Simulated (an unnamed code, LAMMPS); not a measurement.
# Li+ BF4- in dimethyl sulfoxide, from a frame at 350 K (142 atoms): geometry optimisation

How does Li+ BF4- in dimethyl sulfoxide, from a frame at 350 K (142 atoms) relax, and what do bonds, charges and levels look like afterwards?

Main program and level: unnamed code; Kohn-Sham DFT, LDA, PAW (set soft_2), plane waves.

### 1. The structure

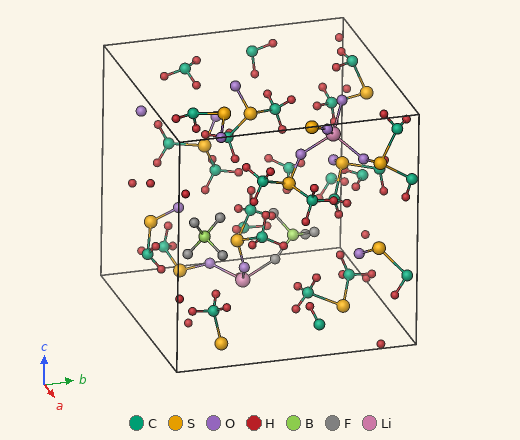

Start, viewed slightly off an axis; carbon teal, sulfur orange, oxygen purple, hydrogen red, boron green, fluorine grey, lithium pink. Bonds to atoms that aren't drawn are left out. Some periodic images of atoms are drawn too.

The cell holds 142 atoms: 26 C, 13 S, 13 O, 78 H, 2 B, 8 F and 2 Li. Its edges and angles: a = 11.949 Å, b = 11.949 Å, c = 11.949 Å, α = 90.0°, β = 90.0°, γ = 90.0°. 13 dimethyl sulfoxide, 2 Li+, 2 BF4- placed at random, at 1.17 g/cm³; overlaps pushed apart, then 10 ps at 550 K with stiff harmonic cages for PF6 and BF4 with UFF radii; Joung-Cheatham ions (J. Phys. Chem. B 112, 9020 (2008)); MMFF94 bonds, angles, torsions, charges and radii (Halgren, J. Comput. Chem. 17, 490 (1996)) in harmonic and 12-6 forms; charges of ions scaled by 0.8. Snapshot after 30 ps at 350 K and fixed volume.

Before any run, some limits are plain. The network of contacts between molecules at the start is that of the classical potential that made the cell. The functional has no dispersion term, which matters for the binding between molecules or layers, where LDA binds through overlap of densities alone. The density was typed from a rule of thumb and may lie off the real one at this temperature. The Brillouin zone is sampled at Γ only, in a cell whose shortest periodic width is 12 Å.

### 2. Making the structure

A classical potential supplies the starting structure, since it reaches far longer times than DFT.

This step: classical MD, stiff harmonic cages for PF6 and BF4 with UFF radii; Joung-Cheatham ions (J. Phys. Chem. B 112, 9020 (2008)); MMFF94 bonds, angles, torsions, charges and radii (Halgren, J. Comput. Chem. 17, 490 (1996)) in harmonic and 12-6 forms; charges of ions scaled by 0.8 (LAMMPS 22 Jul 2025 - Update 4).

Input file in.lmp:

```
# Li+ BF4- in dimethyl sulfoxide
units real
atom_style full
boundary p p p
bond_style harmonic
angle_style harmonic
dihedral_style opls
improper_style harmonic
special_bonds lj 0 0 0.5 coul 0 0 0.75
read_data data.lmp
neigh_modify delay 0 every 1 check yes one 4000
comm_modify cutoff 12.0
timestep 0.5
thermo_style custom step time temp pe press density
thermo_modify norm yes
# push overlapping molecules apart
pair_style soft 2.6
pair_coeff * * 0.0
variable a equal ramp(1,60)
fix ad all adapt 1 pair soft a * * v_a
velocity all create 550 586813 mom yes dist gaussian
fix lim all nve/limit 0.03
fix lan all langevin 550 550 50 586814 zero yes
thermo 1000
run 3000 post no
unfix ad
pair_style lj/cut/coul/long 9.0
pair_modify mix arithmetic tail yes
pair_coeff 1 1 0.0678 3.3680   # C
pair_coeff 2 2 0.2681 3.6400   # S
pair_coeff 3 3 0.0763 2.9870   # O
pair_coeff 4 4 0.0216 2.5400   # H
pair_coeff 5 5 0.1800 3.6375   # B
pair_coeff 6 6 0.0500 2.9970   # F
# [... 19 lines left out ...]
compute msd all msd com yes
thermo 7500
fix md all nvt temp 350 350 100
run 30000 post no
print "== T350: mean square displacement over the hold $(c_msd[4]:%.2f) A^2"
unfix md
uncompute msd
write_dump all custom T350.dump id type xs ys zs modify sort id
```

Command:

```sh
$ lmp -in in.lmp -log none -nocite
```

The log of the run:

```text
LAMMPS (22 Jul 2025 - Update 4)
Reading data file ...
  orthogonal box = (0 0 0) to (11.94921 11.94921 11.94921)
  142 atoms
  orthogonal box = (0 0 0) to (11.94921 11.94921 11.94921)
  137 bonds
  195 angles
  156 dihedrals
WARNING: Bond/angle/dihedral extent > half of periodic box length
   Step          Time           Temp          PotEng         Press         Density
         0   0              550            0.2213144      9496.6056      1.1709986
      1000   500            523.68594      1.3952966      11264.995      1.1709986
      2000   1000           551.43516      1.4898368      12136.641      1.1709986
      3000   1500           495.99861      1.3330143      23507.152      1.1709986
WARNING: Bond/angle/dihedral extent > half of periodic box length
PPPM initialization ...
  G vector (1/distance) = 0.28017525
  grid = 6 6 6
  estimated relative force accuracy = 2.6804094e-05
WARNING: Bond/angle/dihedral extent > half of periodic box length
   Step          Time           Temp          PotEng         Press         Density
      3000   1500           495.99861      0.94604589     42554.035      1.1709986
[... 17 lines left out ...]
WARNING: Bond/angle/dihedral extent > half of periodic box length
   Step          Time           Temp          PotEng         Press         Density
      2000   1000           559.27468     -1.7000445     -3344.1904      1.1709986
[... 5 lines left out ...]
WARNING: Bond/angle/dihedral extent > half of periodic box length
WARNING: Bond/angle/dihedral extent > half of periodic box length
   Step          Time           Temp          PotEng         Press         Density
[... 4 lines left out ...]
WARNING: Bond/angle/dihedral extent > half of periodic box length
WARNING: Bond/angle/dihedral extent > half of periodic box length
   Step          Time           Temp          PotEng         Press         Density
[... 2 lines left out ...]
     30000   29000          323.05316     -2.0898345      10884.424      1.1709986
     37500   36500          363.41177     -2.0573158      4050.8099      1.1709986
     45000   44000          329.82225     -2.1870195      2345.7261      1.1709986
     47000   46000          343.57378     -2.1715858     -4570.5137      1.1709986
WARNING: Bond/angle/dihedral extent > half of periodic box length
== T350: mean square displacement over the hold 12.26 A^2
```

The input also reads data.lmp (atoms, bonds and types; not printed here).

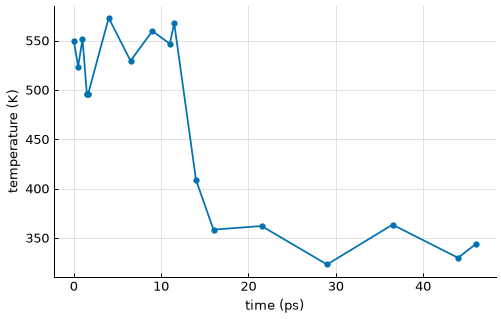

Temperature, plotted against time.

### 3. Single point at the start

The forces at the start show how far the geometry lies from a minimum of this functional.

Input file input.yaml:

```yaml
crystal:
  lattice:
    - [11.94921, 0.0, 0.0]
    - [0.0, 11.94921, 0.0]
    - [0.0, 0.0, 11.94921]
  atoms:
    - { symbol: C, position: [0.76833, 0.22517, 0.14248] }
    - { symbol: S, position: [0.7704, 0.25907, 0.99745] }
    - { symbol: C, position: [0.65765, 0.16531, 0.96212] }
    - { symbol: O, position: [0.87829, 0.21214, 0.94471] }
    - { symbol: H, position: [0.69278, 0.2586, 0.18025] }
    - { symbol: H, position: [0.77301, 0.13565, 0.15314] }
    - { symbol: H, position: [0.84876, 0.25447, 0.1872] }
    - { symbol: H, position: [0.58629, 0.17912, 0.01868] }
    - { symbol: H, position: [0.69608, 0.08107, 0.96564] }
    - { symbol: H, position: [0.63172, 0.18706, 0.88257] }
    - { symbol: C, position: [0.14387, 0.42679, 0.46745] }
    - { symbol: S, position: [0.18883, 0.36574, 0.59986] }
    - { symbol: C, position: [0.10161, 0.24377, 0.58741] }
    - { symbol: O, position: [0.13555, 0.42885, 0.6968] }
    - { symbol: H, position: [0.18621, 0.51091, 0.46506] }
    - { symbol: H, position: [0.16527, 0.37845, 0.3957] }
    - { symbol: H, position: [0.05196, 0.4426, 0.47329] }
    - { symbol: H, position: [0.01501, 0.26656, 0.55585] }
    - { symbol: H, position: [0.09522, 0.20056, 0.67253] }
    - { symbol: H, position: [0.13726, 0.18518, 0.52511] }
    - { symbol: C, position: [0.18252, 0.28218, 0.94245] }
    - { symbol: S, position: [0.22638, 0.25726, 0.0859] }
    - { symbol: C, position: [0.08509, 0.23404, 0.13244] }
    - { symbol: O, position: [0.27575, 0.36631, 0.12496] }
    - { symbol: H, position: [0.11448, 0.35165, 0.94116] }
    - { symbol: H, position: [0.26082, 0.30521, 0.90043] }
    - { symbol: H, position: [0.15151, 0.20538, 0.90536] }
    - { symbol: H, position: [0.05901, 0.14967, 0.11404] }
    - { symbol: H, position: [0.02117, 0.29202, 0.10159] }
    - { symbol: H, position: [0.08613, 0.25087, 0.22163] }
    - { symbol: C, position: [0.4308, 0.48354, 0.40747] }
    - { symbol: S, position: [0.5268, 0.39914, 0.32613] }
    [... 104 atom lines left out ...]
    - { symbol: F, position: [0.22994, 0.77882, 0.18188] }
    - { symbol: F, position: [0.3342, 0.61987, 0.13679] }
    - { symbol: F, position: [0.26162, 0.6344, 0.30473] }
    - { symbol: F, position: [0.39882, 0.76202, 0.26476] }
    - { symbol: Li, position: [0.40479, 0.46333, 0.09535] }
    - { symbol: Li, position: [0.77584, 0.71415, 0.85594] }
kpoints:
  mp_grid: { grid: [1, 1, 1] }
hamiltonian:
  xc: lda
scf:
  occupations: { method: fixed }
output:
  forces: true
  stress: true
  populations: true
  dos:
    method: { smearing: { sigma: 0.08 } }
    de: 0.1
    projected: { site_lists: { B: [B], C: [C], F: [F], H: [H], Li: [Li] } }
  eigenvalues: true
```

Command:

```sh
$ dft run input.yaml --threads 4 --pin off --max-ram 8192MiB --backend cpu --events-out ev --progress --plain --runs-dir out
```

The log of the run:

```text
Engine: dft, x86_64-unknown-linux-gnu
Pseudopotentials: kind: paw
Pseudopotential: C, paw, valence charge 4, recommended cutoff 420 eV (normal), C.paw
Pseudopotential: S, paw, valence charge 6, recommended cutoff 420 eV (normal), S.paw
Pseudopotential: O, paw, valence charge 6, recommended cutoff 420 eV (normal), O.paw
Pseudopotential: H, paw, valence charge 1, recommended cutoff 420 eV (normal), H.paw
Pseudopotential: B, paw, valence charge 3, recommended cutoff 420 eV (normal), B.paw
Pseudopotential: F, paw, valence charge 7, recommended cutoff 420 eV (normal), F.paw
Pseudopotential: Li, paw, valence charge 3, recommended cutoff 420 eV (normal), Li.paw
[... 3 lines on functional and potentials left out ...]
Crystal: 142 atoms, lattice volume = 1706.151 Å³
Basis set: ecut = 420 eV, 33371 PW (Γ)
Bands: 345, of which v1, the nominal top of the filled ones, is band 203 counted from 1 (202 counted from 0)
Symmetry: 1 space group operations
Space group: P1 (ITA 1), of the structure as read, at distance tolerance 1.2e-4 Å
k-points: 1
[... 20 lines on functional and potentials left out ...]
Initial density: superposition of atomic densities (neutral atoms: chi_scale 0, normalization atom), corrected by the library's trained network
Initial wavefunctions: pseudopotential atomic-orbital guess
Functional: x = slater, c = lda
SCF iter   1: F=—  HF=-33113.996867 eV  |F-HF|=—  |Δ(HF+E_count)|=         —  Δρ=1.00e-2  dr2=1.56e0  ethr=1.77e-3  ⟨swp⟩=5.0  Hψ=1255  notcnv=0  defer=138
preconditioner: auto → Resta (q_TF=auto, 2.148 Å⁻¹)  ε∞=2.7  [insulator: Δε(μ)=3.864 eV  Ē_g=13.132 eV  n_scr=256 (ndim 8)  ℏωp=17.1 eV  f_vac=0.227  ε∞_Penn≈2.7]
SCF iter   2: F=—  HF=-33113.546171 eV  |F-HF|=—  |Δ(HF+E_count)|=   4.51e-1  Δρ=4.73e-3  dr2=2.96e-1  ethr=3.84e-4  ⟨swp⟩=2.0  Hψ=607  notcnv=0  defer=133
SCF iter   3: F=—  HF=-33113.461037 eV  |F-HF|=—  |Δ(HF+E_count)|=   8.51e-2  Δρ=2.09e-3  dr2=9.56e-2  ethr=7.29e-5  ⟨swp⟩=2.0  Hψ=414  notcnv=0  defer=140
SCF iter   4: F=—  HF=-33113.437397 eV  |F-HF|=—  |Δ(HF+E_count)|=   2.36e-2  Δρ=7.44e-4  dr2=1.11e-2  ethr=2.35e-5  ⟨swp⟩=2.0  Hψ=402  notcnv=0  defer=140
SCF iter   5: F=—  HF=-33113.435702 eV  |F-HF|=—  |Δ(HF+E_count)|=   1.69e-3  Δρ=3.38e-4  dr2=2.31e-3  ethr=2.74e-6  ⟨swp⟩=2.0  Hψ=584  notcnv=0  defer=140
SCF iter   6: F=—  HF=-33113.435515 eV  |F-HF|=—  |Δ(HF+E_count)|=   1.88e-4  Δρ=9.98e-5  dr2=2.60e-4  ethr=5.69e-7  ⟨swp⟩=2.0  Hψ=412  notcnv=0  defer=138
SCF iter   7: F=—  HF=-33113.435541 eV  |F-HF|=—  |Δ(HF+E_count)|=   2.64e-5  Δρ=8.81e-5  dr2=1.26e-4  ethr=6.40e-8  ⟨swp⟩=2.0  Hψ=407  notcnv=0  defer=136
SCF iter   8: F=—  HF=-33113.435538 eV  |F-HF|=—  |Δ(HF+E_count)|=   3.42e-6  Δρ=2.05e-5  dr2=7.50e-6  ethr=3.09e-8  ⟨swp⟩=2.0  Hψ=405  notcnv=0  defer=132
SCF iter   9: F=—  HF=-33113.435662 eV  |F-HF|=—  |Δ(HF+E_count)|=   1.25e-4  Δρ=9.00e-6  dr2=1.40e-6  ethr=1.85e-9  ⟨swp⟩=2.0  Hψ=406  notcnv=0  defer=132
SCF iter  10: F=—  HF=-33113.435663 eV  |F-HF|=—  |Δ(HF+E_count)|=   5.58e-7  Δρ=4.53e-6  dr2=3.23e-7  ethr=3.45e-10  ⟨swp⟩=2.0  Hψ=413  notcnv=0  defer=132
SCF iter  11: F=-33113.435663 eV  HF=-33113.435663 eV  |F-HF|=2.09e-8  |Δ(HF+E_count)|=   1.02e-7  Δρ=1.43e-6  dr2=4.05e-8  ethr=2.46e-11  ⟨swp⟩=20.0  Hψ=2604  notcnv=0
SCF 1 converged in 11 iterations: F = -33113.435663 eV  dr2 = 4.05e-8
  greatest PAW one-centre occupation: 1.000 electrons in one spin orbital (limit 2), on the Li atom at site 141 (counted from 0), in its partial waves of l = 0
SCF converged after 11 iterations
Free energy (F): -33113.435663 eV
Harris-Foulkes:  -33113.435663 eV  (|F-HF|=2.09e-8)
Internal energy: -33113.435663 eV  (E = F + TS)
E sigma→0 (E₀):  -33113.435663 eV
Fermi energy:    -0.077353 eV
--- Per-component energies (eV) ---
  E_band       = -3313.711106
  E_kinetic    = 8881.497165
  E_local      = -29828.075160  (includes V_loc(G=0)·N_el)
  E_nonlocal   = 2461.546962
  E_hartree    = 11103.896119
  E_xc         = -4796.782088
  E_vxc        = -5661.353370  (∫ρ·V_xc dr)
  E_paw        = -13424.627981  (= ΣΔE_a)
  E_vpaw       = -1375.061737  (= ΣTr[D̂ρ^β])
  E_aug_tail   = -0.052217  (compensation charges beyond the density's cutoff)
  E_ewald      = -7516.721340
  E_core_change = 5.882875  (= ΣΔE_core)
  E_smearing   = -0.000000  (= −TS)
  E_closure    = 0.000000  (closes the sum)
  Σ components = -33113.435663   (vs F -33113.435663, Δ=0.00e0)
--- Forces (eV/Å), atoms counted from 1 ---
  atom   1  C      2.01156225     0.39105159     0.50002796
  atom   2  S      1.20629153    -0.16893113    -0.54520726
  atom   3  C      1.08875473    -0.37128339     2.03061018
  atom   4  O     -1.59352324     0.34384863     0.88519676
  atom   5  H     -0.33755603     0.30062143     0.27476111
  atom   6  H     -0.26720944    -0.89648527    -0.00205317
  atom   7  H     -1.32082738     0.07597078    -0.70689209
  atom   8  H      0.14723648    -0.08660647     0.19365249
  atom   9  H     -0.35488350     0.04383763     0.00489328
  atom  10  H     -0.64504009     0.37055476    -2.49865512
  atom  11  C     -0.42117836     1.97199552     1.75165583
  atom  12  S     -0.93854189    -0.36912971     0.46116244
  atom  13  C     -0.70908567    -0.59255705     0.34336957
  atom  14  O      0.45752794     0.00843805    -0.96018291
[...]
atom 141  Li     0.07219058    -0.34486389     0.67079875
  atom 142  Li     0.19748445    -0.33112117    -0.52012871
  max |Σ_I F_I| component: 3.06e-4 eV/Å
--- Stress (GPa, compression-positive) ---
       -1.986787       0.405518      -0.406537
        0.405518      -0.554476      -0.106895
       -0.406537      -0.106895      -0.697371
  P = ⅓ Tr σ = -1.0795 GPa (-10.795 kbar)
--- Band table (eV) ---
  k-point 0: bands = ["-43.2300", "-42.2895", "-24.5781", "-24.0144", [... 329 levels ...], "9.6498", "9.7209", "9.7810", "9.7899", "9.8252", "9.8807", "9.9249", "9.9454", "10.0158", "10.0411", "10.0708", "10.1387"]
--- Löwdin populations: 142 sites ---
  site symbol       q [e]
     0      C      4.6201
     1      S      4.8211
     2      C      4.6333
[...]
141     Li      2.3138
  spilling = 0.015523 (of n_electrons = 406.000000)
```

The job ended after 15 s (4 threads of Intel Xeon Platinum 8488C (Sapphire Rapids), shared host; peak memory 2 GiB; 54 s of CPU time).

The run gave:

```
free energy                                      : -33113.4357 eV
free energy per atom                             : -233.1932 eV/atom
SCF cycles                                       : 11
pressure                                         : -1.08 GPa
r.m.s. force component                           : 0.8477 eV/Å
longest force                                    : 4.844 eV/Å
Fermi energy                                     : -0.07735 eV
gap (highest filled to lowest empty level) : 3.488 eV
spilling of the projection                       : 0.01552
```

The r.m.s. force component of 0.85 eV/Å and the pressure of -1.1 GPa set the starting point.

Neighbours are counted within 1.34 Å (H-C), 2.21 Å (C-S), 1.93 Å (O-S), 2.43 Å (O-Li), 1.72 Å (F-B), 2.46 Å (F-Li), cutoffs set anew for this text.

Length of the force by element and coordination:

```csv
element,coordination,atoms,mean length of the force (eV/Å),spread,least,most
B,all,2,0.998,0.091,0.907,1.09
C,all,26,1.83,0.807,0.611,3.71
F,all,8,1.15,0.647,0.420,2.4
F,1,7,1.17,0.689,0.420,2.4
F,2,1,0.992,0,0.992,0.992
H,all,78,0.925,0.579,0.0808,2.72
Li,all,2,0.703,0.0551,0.647,0.758
O,all,13,1.12,0.696,0.239,2.89
O,1,6,1.06,0.511,0.239,1.85
O,2,7,1.18,0.818,0.484,2.89
S,all,13,2.11,0.953,1.11,4.84
```

(Part 1 of 3 ends here.)

[Logs are printed without paths, hosts, clocks, repeated set-up lines and the standing remarks that a program may print on its own settings, such as how far it seeks lower states.]

[Hosts, paths, dates, database ids (printed as entryN), source tags and the programs' standing remarks are cut or masked in the printed files.]

[The MMFF94 radii named for the starting cell were scaled by 0.96; in molecules described by MMFF94, hydrogen bound to N, O or S took a small fixed 12-6 site in their place.]
